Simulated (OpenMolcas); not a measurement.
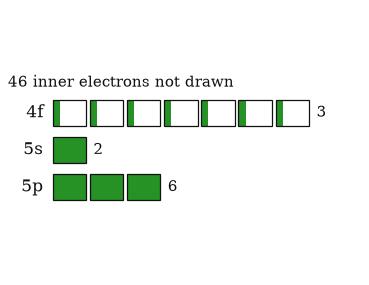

The outer shells of the leading configuration of the lowest level: a box for each of the 2l + 1 orbitals, shaded by the share of the shell that is filled, with the electron count at the right.

## Multiconfigurational calculation: Nd³⁺ (part 1 of 2)

Nd³⁺, among 6 point charges of −1.5 e at 2.35 Å, octahedron (Oh), whose field is part of the energies. Computed at this level: state-averaged CASSCF, active space 3 electrons in the shell 4f, basis ANO-RCC-VDZP, DKH2 scalar Hamiltonian, spin-orbit coupling by RASSI with atomic mean-field integrals (OpenMolcas).

### The input
```
&GATEWAY
Coord
1

Nd 0.0 0.0 0.0
Basis=ANO-RCC-VDZP
Group=XYZ
NoMove
AngMom=0.0 0.0 0.0
AMFI
XField
3 Angstrom 0
2.350000 0.000000 0.000000 -1.500000
0.000000 2.350000 0.000000 -1.500000
0.000000 0.000000 2.350000 -1.500000
&SEWARD
&RASSCF
FileOrb=start.orb
Symmetry=2
Spin=4
nActEl=3 0 0
Inactive=15 12
Ras2=0 7
CIRoot=35 35 1
SDav=35
CIMx=300
Iter=120 100
PrWF=0.3
OrbListing=Nothing
MaxOrb=0
>>> COPY $Project.JobIph JOB001
&RASSCF
FileOrb=start.orb
Symmetry=2
Spin=2
nActEl=3 0 0
Inactive=15 12
Ras2=0 7
CIRoot=112 112 1
SDav=112
CIMx=300
Iter=120 100
PrWF=0.3
OrbListing=Nothing
MaxOrb=0
CIOnly
>>> COPY $Project.JobIph JOB002
&RASSI
NrOfJobIphs=2 35 89
1 2 3 4 5 6 7 8 9 10 11 12 13 14 15 16 17 18 19 20 21 22 23 24 25 26 27
28 29 30 31 32 33 34 35
1 2 3 4 5 6 7 8 9 10 11 12 13 14 15 16 17 18 19 20 21 22 23 24 25 26 27
28 29 30 31 32 33 34 35 36 37 38 39 40 41 42 43 44 45 46 47 48 49 50 51
52 53 54 55 56 57 58 59 60 61 62 63 64 65 66 67 68 69 70 71 72 73 74 75
76 77 78 79 80 81 82 83 84 85 86 87 88 89
IphNames
JOB001
JOB002
EJob
SpinOrbit
DIPRint=1.0
SOCoupling=1000.0
Subsets=2
Property=9
'ANGMOM' 1 'ANGMOM' 2 'ANGMOM' 3 'MLTPL  1' 1 'MLTPL  1' 2 'MLTPL  1' 3
'AMFI' 1 'AMFI' 2 'AMFI' 3
SOProperty=3
'ANGMOM' 1 'ANGMOM' 2 'ANGMOM' 3
```

The file start.orb holds starting orbitals from an earlier step. A driver script formed the levels outside the program, from RASSI's spin-orbit matrix and the active-space energies, averaged over the components of each term or state.

Run as:
```bash
OMP_NUM_THREADS=1 MOLCAS_MEM=2252 MOLCAS_PROJECT=a pymolcas a.inp > a.log  # once for each step of the input, in one work folder
```

### Output (extracts)
```
--- SEWARD ---
Basis set label: ND.ANO-RCC...7S6P4D2F1G.

      Electronic valence basis set:
      ------------------
      Associated Effective Charge  60.000000 au
      Associated Actual Charge     60.000000 au
      Nuclear Model: Point charge

      Shell  nPrim  nBasis  Cartesian Spherical Contaminant
         s      25       7        X
         p      22       6        X
         d      15       4                 X
         f      11       2                 X
         g       4       1                 X
                  Relativistic Douglas-Kroll-Hess integrals:
                    - DKH order of Hamiltonian: 2
                    - DKH order of Properties : 0
                  Atomic mean-field integrals
--- RASSCF ---
Wave function specifications:
      -----------------------------

      Number of closed shell electrons          54
      Number of electrons in active shells       3
      Max number of holes in RAS1 space          0
      Max nr of electrons in RAS3 space          0
      Number of inactive orbitals               27
      Number of active orbitals                  7
      Number of secondary orbitals              34
      Spin quantum number                      1.5
      State symmetry                             2
Orbital specifications:
      -----------------------

      Symmetry species                           1   2
                                                ag  au
      Frozen orbitals                            0   0
      Inactive orbitals                         15  12
      Active orbitals                            0   7
      RAS1 orbitals                              0   0
      RAS2 orbitals                              0   7
      RAS3 orbitals                              0   0
      Secondary orbitals                        21  13
      Deleted orbitals                           0   0
      Number of basis functions                 36  32
      Number of CSFs                            35
      Number of root(s) required                35
      Iter CI   SX   CI       RASSCF       Energy    max ROT     max BLB   max BLB  Level Ln srch  Step   QN
          iter iter root      energy       change     param      element    value   shift minimum  type update
 Nr of preliminary CI iterations:   1
      Total energies have been shifted. Add                -9000.00 au
        1   1    9    0  -620.66111192    0.00E+00  -8.28E-02   10  23 2 -2.05E-01*  0.31   0.00    SX    NO
        2   1    8    0  -620.74363607   -8.25E-02*  3.43E-02   10  23 1  6.62E-02*  0.57   0.00    SX    NO
        3   1    8    0  -620.75133637   -7.70E-03* -5.61E-03   10  23 2 -1.54E-02*  0.50   0.00    SX    NO
        4   1    8    0  -620.75194478   -6.08E-04*  2.86E-03   13  26 1  4.63E-03*  0.52   0.00    SX    NO
        5   1    7    0  -620.75200600   -6.12E-05* -5.11E-04   11  21 2  1.82E-03*  0.52   0.94    QN   YES
        6   1    7    0  -620.75201351   -7.51E-06*  2.28E-04   12  22 2  5.09E-04*  0.52   1.36    QN   YES
        7   1    6    0  -620.75201428   -7.73E-07*  5.79E-05   12  16 2  1.22E-04*  0.52   1.07    QN   YES
        8   1    6    0  -620.75201432   -3.87E-08* -3.60E-05   12  16 2  4.75E-05   0.52   1.50    QN   YES
        9   1    5    0  -620.75201433   -8.78E-09   9.35E-06   11  21 2 -9.75E-06   0.52   1.00    QN   YES
      Convergence after  9 iterations
       10   1    5    0  -620.75201433   -1.93E-10   9.35E-06   12  25 2 -3.02E-06   0.52   1.00    QN   YES
      Natural orbitals and occupation numbers for root  1
      sym 2:   0.152414   0.000000   0.847586   0.152414   0.847586   0.847586   0.152414
      Natural orbitals and occupation numbers for root  2
      sym 2:   0.154279   0.720013   0.774571   0.225356   0.279929   0.527328   0.318524
      Natural orbitals and occupation numbers for root  3
      sym 2:   0.318449   0.719778   0.221909   0.154964   0.773923   0.531021   0.279956
::    RASSCF root number  1 Total energy:  -9620.81934142
::    RASSCF root number  2 Total energy:  -9620.81925355
::    RASSCF root number  3 Total energy:  -9620.81925355
::    RASSCF root number  4 Total energy:  -9620.81925355
::    RASSCF root number  5 Total energy:  -9620.81920792
::    RASSCF root number  6 Total energy:  -9620.81920792
::    RASSCF root number  7 Total energy:  -9620.81813933
::    RASSCF root number  8 Total energy:  -9620.81813933
::    RASSCF root number  9 Total energy:  -9620.81813933
::    RASSCF root number 10 Total energy:  -9620.81805234
::    RASSCF root number 11 Total energy:  -9620.81805234
::    RASSCF root number 12 Total energy:  -9620.81805234
::    RASSCF root number 13 Total energy:  -9620.81789377
::    RASSCF root number 14 Total energy:  -9620.75260347
::    RASSCF root number 15 Total energy:  -9620.75260347
::    RASSCF root number 16 Total energy:  -9620.75260347
::    RASSCF root number 17 Total energy:  -9620.75207461
::    RASSCF root number 18 Total energy:  -9620.75183622
::    RASSCF root number 19 Total energy:  -9620.75183622
::    RASSCF root number 20 Total energy:  -9620.75183622
::    RASSCF root number 21 Total energy:  -9620.75098984
::    RASSCF root number 22 Total energy:  -9620.71555463
::    RASSCF root number 23 Total energy:  -9620.71555463
::    RASSCF root number 24 Total energy:  -9620.71555463
::    RASSCF root number 25 Total energy:  -9620.71386411
::    RASSCF root number 26 Total energy:  -9620.71386411
::    RASSCF root number 27 Total energy:  -9620.71302531
::    RASSCF root number 28 Total energy:  -9620.71302531
::    RASSCF root number 29 Total energy:  -9620.71302531
::    RASSCF root number 30 Total energy:  -9620.71184428
--- RASSCF ---
Wave function specifications:
      -----------------------------

      Number of closed shell electrons          54
      Number of electrons in active shells       3
      Max number of holes in RAS1 space          0
      Max nr of electrons in RAS3 space          0
      Number of inactive orbitals               27
      Number of active orbitals                  7
      Number of secondary orbitals              34
      Spin quantum number                      0.5
      State symmetry                             2
Orbital specifications:
      -----------------------

      Symmetry species                           1   2
                                                ag  au
      Frozen orbitals                            0   0
      Inactive orbitals                         15  12
      Active orbitals                            0   7
      RAS1 orbitals                              0   0
      RAS2 orbitals                              0   7
      RAS3 orbitals                              0   0
      Secondary orbitals                        21  13
      Deleted orbitals                           0   0
      Number of basis functions                 36  32
      Number of CSFs                           112
      Number of root(s) required               112
      Iter CI   SX   CI       RASSCF       Energy    max ROT     max BLB   max BLB  Level Ln srch  Step   QN
          iter iter root      energy       change     param      element    value   shift minimum  type update
 Nr of preliminary CI iterations:   1
        1   1    0    0 -9620.65131523    0.00E+00   0.00E+00   16  29 2 -7.50E-03*  0.00   0.00    SX    NO
      Natural orbitals and occupation numbers for root  1
      sym 2:   0.405521   0.478685   0.439426   0.421847   0.428132   0.402674   0.423715
      Natural orbitals and occupation numbers for root  2
      sym 2:   0.408624   0.480569   0.404639   0.428200   0.419733   0.440049   0.418187
      Natural orbitals and occupation numbers for root  3
      sym 2:   0.440061   0.481062   0.428639   0.405253   0.410230   0.416969   0.417787
::    RASSCF root number  1 Total energy:  -9620.75352562
::    RASSCF root number  2 Total energy:  -9620.75352562
::    RASSCF root number  3 Total energy:  -9620.75352562
::    RASSCF root number  4 Total energy:  -9620.75334098
::    RASSCF root number  5 Total energy:  -9620.75334098
::    RASSCF root number  6 Total energy:  -9620.75334098
::    RASSCF root number  7 Total energy:  -9620.75272211
::    RASSCF root number  8 Total energy:  -9620.75272211
::    RASSCF root number  9 Total energy:  -9620.75263539
::    RASSCF root number 10 Total energy:  -9620.75263539
::    RASSCF root number 11 Total energy:  -9620.75263539
::    RASSCF root number 12 Total energy:  -9620.73164971
::    RASSCF root number 13 Total energy:  -9620.73164971
::    RASSCF root number 14 Total energy:  -9620.73164971
::    RASSCF root number 15 Total energy:  -9620.73163016
::    RASSCF root number 16 Total energy:  -9620.73163016
::    RASSCF root number 17 Total energy:  -9620.73154008
::    RASSCF root number 18 Total energy:  -9620.73154008
::    RASSCF root number 19 Total energy:  -9620.73154008
::    RASSCF root number 20 Total energy:  -9620.73145353
::    RASSCF root number 21 Total energy:  -9620.72069150
::    RASSCF root number 22 Total energy:  -9620.72069150
::    RASSCF root number 23 Total energy:  -9620.72069150
::    RASSCF root number 24 Total energy:  -9620.72044671
::    RASSCF root number 25 Total energy:  -9620.72044671
::    RASSCF root number 26 Total energy:  -9620.72044671
::    RASSCF root number 27 Total energy:  -9620.71966763
::    RASSCF root number 28 Total energy:  -9620.71907926
::    RASSCF root number 29 Total energy:  -9620.71907926
::    RASSCF root number 30 Total energy:  -9620.71907926
```

(Continued in part 2.) Outcome of the run: converged.

Time and hardware: the OpenMolcas run behind this took 28 s of wall time on one thread of Arm Neoverse V2. The host was shared with other jobs, which can slow a run.
